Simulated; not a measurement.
# Be12Co: a trial structure relaxed

Where does Be12Co go from the start given, structure listed in a database for this formula (I4/mmm, No. 139)?

Method: DFT PBE, scalar-relativistic, plane waves, PAW.

**1. Starting point**

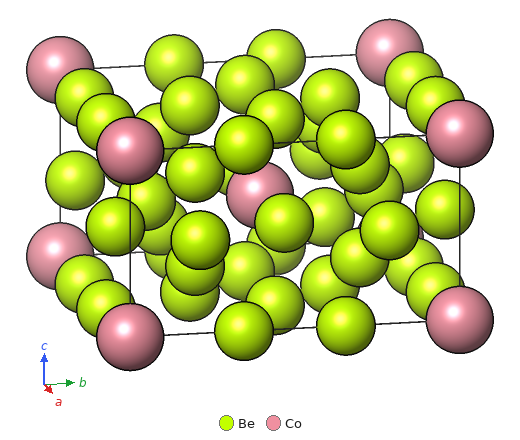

Start, viewed slightly off an axis; beryllium green, cobalt pink. Atoms on the faces are drawn again on the opposite ones. The cell drawn here is the conventional one.

Coordinates:

```xyz
13
Lattice="-3.5787 3.5787 2.0410 3.5787 -3.5787 2.0410 3.5787 3.5787 -2.0410" Properties=species:S:1:pos:R:3 pbc="T T T"
Be    1.7893    1.7893   -1.0205
Be    1.7893    1.7893    1.0205
Be    1.7893   -1.7893    1.0205
Be   -1.7893    1.7893    1.0205
Be    0.0000    2.4728    0.0000
Be    0.0000    4.6846    0.0000
Be    4.6846    0.0000    0.0000
Be    2.4728    0.0000    0.0000
Be    3.5787    2.0555    0.0000
Be    0.0000    1.5232    2.0410
Be    1.5232    0.0000    2.0410
Be    2.0555    3.5787    0.0000
Co    0.0000    0.0000    0.0000
```

**2. Probe: one point at the start**

Contents of input.yaml:

```yaml
crystal:
  lattice:
    - [-3.5786939675, 3.5786939675, 2.040985285]
    - [3.5786939675, -3.5786939675, 2.040985285]
    - [3.5786939675, 3.5786939675, -2.040985285]
  atoms:
    - { symbol: Be, position: [0.0, 0.0, 0.5] }
    - { symbol: Be, position: [0.5, 0.5, 0.5] }
    - { symbol: Be, position: [0.0, 0.5, 0.0] }
    - { symbol: Be, position: [0.5, 0.0, 0.0] }
    - { symbol: Be, position: [0.34548764, 0.0, 0.34548764] }
    - { symbol: Be, position: [0.65451236, 0.0, 0.65451236] }
    - { symbol: Be, position: [0.0, 0.65451236, 0.65451236] }
    - { symbol: Be, position: [0.0, 0.34548764, 0.34548764] }
    - { symbol: Be, position: [0.28718488, 0.5, 0.78718488] }
    - { symbol: Be, position: [0.71281512, 0.5, 0.21281512] }
    - { symbol: Be, position: [0.5, 0.71281512, 0.21281512] }
    - { symbol: Be, position: [0.5, 0.28718488, 0.78718488] }
    - { symbol: Co, position: [0.0, 0.0, 0.0], spin: 3.0 }
basis:
  ecutwfc: 420
kpoints:
  mp_grid: { grid: [6, 6, 6] }
hamiltonian:
  xc: pbe
scf:
  occupations: { method: gaussian, width: 0.1 }
  lower_state_search: "off"
output:
  forces: true
  stress: true
  eigenvalues: true
  populations: true
magnetization:
  spin_polarized: true
```

Run with:

```console
$ dft run input.yaml --threads 1 --pin off --max-ram 2560MiB --backend cpu --events-out ev --progress --plain --runs-dir out
```

What it wrote, cut to the lines that bear on the results:

```text
Warning: RAYON_NUM_THREADS=1 ignored (pool sized by the plan → 1); use --threads N
[...]
Pseudopotentials: kind: paw
Pseudopotential: Be, paw, valence charge 2, recommended cutoff 420 eV (normal), Be.paw
Pseudopotential: Co, paw, valence charge 17, recommended cutoff 420 eV (normal), Co.paw
Functional definition: PBE
[...]
Crystal: 13 atoms, lattice volume = 104.556 Å³
Basis set: ecut = 420 eV, 2051 PW (Γ), exchange–correlation on 80×80×80 points (8 copies of the dense FFT grid, shifted against one another)
Bands: 35, of which v1, the nominal top of the filled ones, is band 21 counted from 1 (20 counted from 0)
Symmetry: 16 space group operations
Space group: I4/mmm (ITA 139), of the structure as read, at distance tolerance 4.7e-5 Å
Magnetic group: BNS 139.531 (UNI 1191), of the structure as read, at distance tolerance 4.7e-5 Å
k-points: 30 of 216
[...]
Starting moments: Σ|m| = 3 μB on 1 of 13 sites
[...]
SCF iter   1: F=—  HF=-6240.577435 eV  |F-HF|=—  |Δ(HF+E_count)|=         —  Δρ=8.56e-2 (↑8.56e-2 ↓3.85e-2)  dr2=1.78e1  dr2_m=6.33e-1  M=1.815 μB ∫|m|=2.759 μB  β_m=0.30  ethr=3.10e-3  ⟨swp⟩=8.0  Hψ=12289  notcnv=0  defer=30
[...]
spin=Collinear: Kerker preconditioning applied to the charge; magnetization (m = ρ↑ − ρ↓) channel mixes plain (no charge-response kernel on spin).
[...]
spin-set hold released at iteration 3 (the charge has settled, or the pull on large starting moments outlasts its swing): the magnetisation degrees of freedom join the quasi-Newton model from the next iteration; the mixer history was flushed
[...]
WARN: the starting moments were not kept: the SCF closed with an absolute magnetisation of 1.3e-5 μB, where they sum to 3 μB in size (1 site). That is at most 0.1 of that sum. Measured as dr2_m measures the in/out step, that magnetisation stands 1.2e-10 eV from none, at or under the [...]
SCF converged after 15 iterations
Magnetization: 0.0000 μB (20.5000 up, 20.5000 down)
Absolute magnetization: 0.0000 μB (∫|ρ↑−ρ↓|, with the PAW one-centre terms)
Spin contamination: 0.0000 ħ² per cell (⟨S²⟩ above its minimum at these occupations)
[...]
Free energy (F): -6239.829128 eV
[...]
E sigma→0 (E₀):  -6239.826095 eV
Entropy (-TS):   -0.006067 eV (-0.467 meV/atom)
Fermi energy:    9.132374 eV
[...]
--- Forces (eV/Å), atoms counted from 1 ---
  atom   1  Be     0.00000000    -0.00000000    -0.00000000
  atom   2  Be     0.00000000    -0.00000000     0.00000000
  atom   3  Be     0.00000000    -0.00000000     0.00000000
  atom   4  Be     0.00000000    -0.00000000    -0.00000000
  atom   5  Be    -0.00000000    -0.00463320     0.00000000
  atom   6  Be     0.00000000     0.00463320     0.00000000
  atom   7  Be     0.00463320     0.00000000     0.00000000
  atom   8  Be    -0.00463320     0.00000000    -0.00000000
[...]
--- Stress (GPa, compression-positive) ---
       -0.164279      -0.000000       0.000000
       -0.000000      -0.164279      -0.000000
        0.000000      -0.000000       0.411272
  P = ⅓ Tr σ = 0.0276 GPa (0.276 kbar)
--- Band table (eV; the first three rows and the last of 60) ---
[...]
--- Löwdin populations: 13 sites ---
  site symbol       q [e]    m [muB]
     0     Be      1.2760     0.0000
     1     Be      1.2760     0.0000
     2     Be      1.2760     0.0000
     3     Be      1.2760     0.0000
     4     Be      1.2527    -0.0000
     5     Be      1.2527    -0.0000
     6     Be      1.2527    -0.0000
     7     Be      1.2527    -0.0000
     8     Be      1.2437    -0.0000
     9     Be      1.2437    -0.0000
    10     Be      1.2437    -0.0000
    11     Be      1.2437    -0.0000
    12     Co     17.3436     0.0000
  spilling = 0.208944 (of n_electrons = 41.000000)
```

Wall time 32 s (1 thread of Intel Xeon Platinum 8259CL at 2.50GHz (Skylake/Cascade Lake), shared host); peak memory 0.55 GiB.

Per atom:

| atom | Löwdin electrons |
| --- | --- |
| Be1 | 1.28 |
| Be2 | 1.28 |
| Be3 | 1.28 |
| Be4 | 1.28 |
| Be5 | 1.25 |
| Be6 | 1.25 |
| Be7 | 1.25 |
| Be8 | 1.25 |
| Be9 | 1.24 |
| Be10 | 1.24 |
| Be11 | 1.24 |
| Be12 | 1.24 |
| Co13 | 17.34 |

The Löwdin counts miss 8.57 of the 41 electrons, which the atomic orbitals do not span, so they are no charges.

Read-out: pressure 0.0 GPa, largest force 0.03 eV/Å, gap on this mesh none (metal). By this gap the next run takes a mesh of 10×10×10.

(Continued in part 2 of 2.)
